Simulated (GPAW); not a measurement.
# Quasiparticle gap of Sr2TaGaO6 (I4/m) in GPAW, part 2 of 2

Aim: the G0W0 gap of Sr2TaGaO6 (I4/m) on LDA, step by step.

GPAW 26.7.0; LDA and many-body steps on it, plane waves. Known limits of the many-body steps: not at the basis limit; no spin-orbit coupling.

So far. Step 2 (Ground state): The gap is direct, at Γ. Step 3 (Bands along the symmetry lines): The gap is 3.940 eV, as in the run before at this level.

### 4. Empty states on the mesh, 4×4×4 mesh, 573 bands

Level of this step: DFT, LDA, plane waves, PAW (GPAW).

The sums over transitions need many empty states on a uniform mesh; this step solves for them.

Contents of run.py:

```python
import json
import numpy as np
from gpaw.mpi import world
from gpaw import GPAW

calc = GPAW('gs.gpw').fixed_density(kpts={'size': (4, 4, 4), 'gamma': True},
    parallel={'domain': 1, 'band': 1},
    txt='nscf.txt')
calc.diagonalize_full_hamiltonian(nbands=573)
calc.write('full.gpw', mode='all')
res = {}
kpts = calc.get_ibz_k_points()
res['kpts'] = kpts
res['eigenvalues'] = [calc.get_eigenvalues(kpt=k) for k in range(len(kpts))]
res['n_electrons'] = calc.get_number_of_electrons()

if world.rank == 0:
    with open('result.json', 'w') as f:
        json.dump(res, f, default=lambda x: x.tolist())
```

The run is started by

```
$ mpirun -n 4 gpaw python run.py
```

Numbers of over 12 decimals in the logs are rounded to 6 here.

The log of the run:

```text
Diagonalizing LCAO Hamiltonian
Converting LCAO to pw mode
convergence criteria:
- Maximum integral of absolute [eigenst]ate change: 4e-08 eV^2 / valence electron
maximum number of iterations: 100

SCF iterations
|iter     |     time |      energy | eigst |  dens |
|iter:   1|  |             | +0.62 |       |
|iter:   2|  |             | +0.05 |       |
|iter:   3|  |             | -0.16 |       |
[...]
|iter:  48|  |             | -6.54 |       |
|iter:  49|  |             | -6.73 |       |
[... further lines of this kind ...]
|iter:  57|  |             | -7.46c|       |
SCF steps: 57
  __  _  _
 | _ |_)|_||  |
 |__||  | ||/\| - 26.7.0

Input parameters:
  mode=PW(ecut=600.0),
  convergence={'density': 1e-06, 'bands': -3},
  gpts=array([32, 32, 32]),
  kpts=MonkhorstPack(size=(4, 4, 4), gamma=True),
  maxiter=100,
  nbands=47,
  occupations=Occupations(name='fermi-dirac', width=0.001, fixmagmom=False),
  parallel={'domain': 1, 'band': 1},
  xc=XC(name='LDA')
Matrix size: 4111x4111
# Writing to full.gpw (mode='all')
  [... matrices ...]
```

Elapsed: 3.4 min, on 4 MPI ranks of Intel Xeon Platinum 8488C (Sapphire Rapids), shared host; peak memory 6.6 GiB.

This step gave:

```
gap                                                           : 3.940 eV
k of the valence top                                          : 0, 0, 0
k of the conduction bottom                                    : 0, 0, 0
least direct gap                                              : 3.940 eV
k points computed                                             : 14
lowest point of the top converged band, above the valence top : 143.8961 eV
```

On this mesh the gap is 3.940 eV.

### 5. Screening and self-energy, 4×4×4 mesh, 262 bands, screening to 96 eV

Now the one-shot GW correction: screening in the RPA, then the self-energy of the levels asked for.

This step: G0W0 on LDA, plane waves, PAW.

Contents of run.py:

```python
import json
import numpy as np
from gpaw.mpi import world
from gpaw.response.g0w0 import G0W0

gw = G0W0('full.gpw',
    filename='gw',
    kpts=[0],
    bands=(34, 38),
    ecut=96,
    nbands=262,
    integrate_gamma='WS',
    ppa=True)
gw.calculate()
res = {mode: {k: v for k, v in r.items() if k != 'sigma_eskwn'}
       for mode, r in gw.all_results.items()}

if world.rank == 0:
    with open('result.json', 'w') as f:
        json.dump(res, f, default=lambda x: x.tolist())
```

The run is started by

```
$ mpirun -n 4 gpaw python run.py
```

The log of the run:

```text
Using integrator: PointIntegrator
FrequencyGridDescriptor(from 0.000+0.000j to 0.000+27.211j eV, 2 points)
Nonperiodic BCs:  [False False False]
Using integrator: PointIntegrator
FrequencyGridDescriptor(from 0.000+0.000j to 0.000+27.211j eV, 2 points)
Nonperiodic BCs:  [False False False]
  ___  _ _ _
 |   || | | |
 | | || | | |
 |__ ||_____|
 |___|

BZ k-points: Symmetries present (total): 8

  [... matrices ...]
64 k-points: 4 x 4 x 4 Monkhorst-Pack grid + [1/8,1/8,1/8]
14 k-points in the irreducible part of the Brillouin zone
       k-points in crystal coordinates                weights
   0:     0.00000000    0.00000000    0.00000000          1/64
   1:     0.25000000   -0.25000000    0.00000000          4/64
   2:     0.25000000   -0.25000000    0.25000000          4/64
   3:     0.25000000    0.00000000    0.00000000          8/64
   4:     0.25000000    0.25000000   -0.25000000          2/64
   5:     0.25000000    0.25000000    0.25000000          2/64
   6:     0.50000000    0.00000000    0.25000000          8/64
   7:     0.50000000    0.00000000    0.50000000          4/64
   8:     0.50000000    0.25000000    0.00000000          8/64
   9:     0.50000000    0.25000000    0.25000000          8/64
          ...
  13:     0.50000000    0.50000000    0.50000000          1/64

Distributing spins, k-points and bands (1 x 1 x 4) over 4 processes
Number of blocks: 1

Quasi particle states:
k-points (IBZ indices): [0]
Band range: (34, 38)
  [... matrices ...]
Computational parameters:
Plane wave cut-off: 96 eV
Number of bands: 262
Coulomb cutoff: None
Broadening: 0.1 eV

fxc modes: GW
Kernel: RPA
Using Godby-Needs plasmon-pole approximation:
  Fitting energy: i*E0, E0 = 1.000 Hartree
Summing all q:

Calculating screened Coulomb potential
No Coulomb truncation
FrequencyGridDescriptor(from 0.000+0.000j to 0.000+27.211j eV, 2 points)
Removing empty qpoint cache files...

Calculating chi0 body with:
    Ground state adapter containing:
    Number of spins: 1
    Number of kpoints: 64
    Number of irreducible kpoints: 14
    Number of completely occupied states: 36
    Number of partially occupied states: 36
    Occupied states memory: 18.0 M / cpu

    Linear response parametrization:
    q_c: [0.0, 0.0, 0.0]
    Number of frequency points: 2
    Planewave cutoff: 96.0
    Number of bands: 262
    Number of planewaves: 259
    Broadening (eta): 1e-06
    comm.size: 4
    kncomm.size: 4
    blockcomm.size: 1

    Memory estimate of potentially large arrays:
        chi0_wGG: 2.047150 M / cpu
Integrating chi0 body.

Symmetries of q_c:
    Direct symmetries (Uq -> q): 8
    Indirect symmetries (TUq -> q): 0
In total 8 allowed symmetries.

  [... matrices ...]
14 groups of equivalent kpoints. 78.125% reduction.

Integral kind: response function
Integrating chi0 head and wings.

Symmetries of q_c:
    Direct symmetries (Uq -> q): 8
    Indirect symmetries (TUq -> q): 0
In total 8 allowed symmetries.

  [... matrices ...]
14 groups of equivalent kpoints. 78.125% reduction.

Integral kind: response function wings

Calculating chi0 body with:
    Ground state adapter containing:
    Number of spins: 1
    Number of kpoints: 64
    Number of irreducible kpoints: 14
    Number of completely occupied states: 36
    Number of partially occupied states: 36
    Occupied states memory: 18.0 M / cpu

    Linear response parametrization:
[... the further q-points ...]

Results:
f:      Occupation numbers
eps:     KS-eigenvalues [eV]
vxc:     KS vxc [eV]
exx:     Exact exchange [eV]
sigma:   Self-energies [eV]
dsigma:  Self-energy derivatives
Z:       Renormalization factors
qp:      QP-energies [eV]

k-point 0 (0): (0.000, 0.000, 0.000)                GW
band       f     eps     vxc     exx   sigma  dsigma       Z      qp
                                                                   GW
  34   1.000   6.176 -21.068 -26.049   4.592  -0.278   0.782   5.872
  35   1.000   6.176 -21.068 -26.049   4.592  -0.278   0.782   5.872
  36   0.000  10.116 -18.923 -13.086  -3.761  -0.205   0.830  11.839
  37   0.000  10.116 -18.923 -13.086  -3.761  -0.205   0.830  11.839
```

It took 7.5 min on 4 MPI ranks; peak memory 3.4 GiB; 30 min of CPU time.

This step gave:

```
G0W0 gap on the points computed              : 5.967 eV
least direct G0W0 gap on the computed points : 5.967 eV
Z at the valence top                         : 0.7823
Z at the conduction bottom                   : 0.8297
starting gap on the mesh                     : 3.940 eV
k of the valence top                         : 0, 0, 0
k of the conduction bottom                   : 0, 0, 0
```

The gap on the mesh goes from 3.94 eV to 5.97 eV, a correction of +2.03 eV.

Limits: finite bands, cutoff and mesh; no spin-orbit coupling. v1 is the top filled band, c1 the lowest empty one. The levels before and after the correction (eV, zero at the valence-band top of each column):

|  | conduction bottom | valence top |
| --- | --- | --- |
| Kohn-Sham | 3.94 | 0.00 |
| G0W0 | 5.97 | 0.00 |

|  | level | energy (eV) |
| --- | --- | --- |
| Kohn-Sham | Γ v2-v1 | 0.000 |
| Kohn-Sham | Γ c1-c2 | 3.940 |
| G0W0 | Γ v2-v1 | 0.000 |
| G0W0 | Γ c1-c2 | 5.967 |

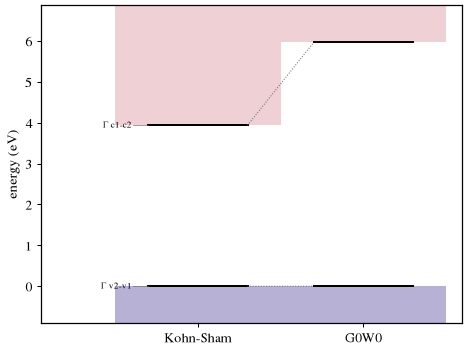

Levels before and after the correction. Shaded: valence and conduction bands.

### 6. Where the time went

Times are wall times on 4 MPI ranks of Intel Xeon Platinum 8488C (Sapphire Rapids), shared host, good to a factor of about two.

| step | time | share | memory (GiB) |
| --- | --- | --- | --- |
| ground state | 1.9 min | 12 % | 1.1 |
| bands along the symmetry lines | 3.6 min | 22 % | 1.4 |
| empty states on the mesh | 3.4 min | 21 % | 6.6 |
| screening and self-energy | 7.5 min | 46 % | 3.4 |

### 7. Outcome

```yaml
lda_gap: 3.94 eV, direct
g0w0_gap_on_the_mesh: 5.97 eV
gw_settings: 4×4×4 mesh, 262 bands, screening to 96 eV, Godby-Needs plasmon pole
known_limits: not at the basis limit; no spin-orbit coupling
```

In words: G0W0 moves the gap on the mesh from 3.94 eV to 5.97 eV (+2.03 eV), with Z of 0.78 and 0.83 at the edges. Only 1 of the mesh's irreducible points was corrected, so a valley elsewhere could overtake. The dearest step here is «screening and self-energy». Bands and cutoff are finite, so the gap is not at the basis limit. The miss can reach some tenths of an eV and take either sign; the mesh is an error of its own. These stock PAW sets were not made for GW; the filled d or f shell of Ga and Ta lies in the frozen core, which bears on start and correction. In the G0W0 run levels were corrected at 1 k point alone, so a gap called «on the mesh» is the least over those, and an edge elsewhere would be missed. The many-body steps are scalar-relativistic: spin-orbit coupling is not in them.

[Paths, hosts, dates, memory and timing lines, banners, echoed tables and standing remarks are left out of the program output.]

[Logs are printed without paths, hosts, clocks, repeated set-up lines and the standing remarks that a program may print on its own settings, such as how far it seeks lower states.]

[Runs of the session that timed out or met a known fault of the program may be left out.]

[Hosts, paths, dates, database ids (printed as entryN), source tags and the programs' standing remarks are cut or masked in the printed files.]
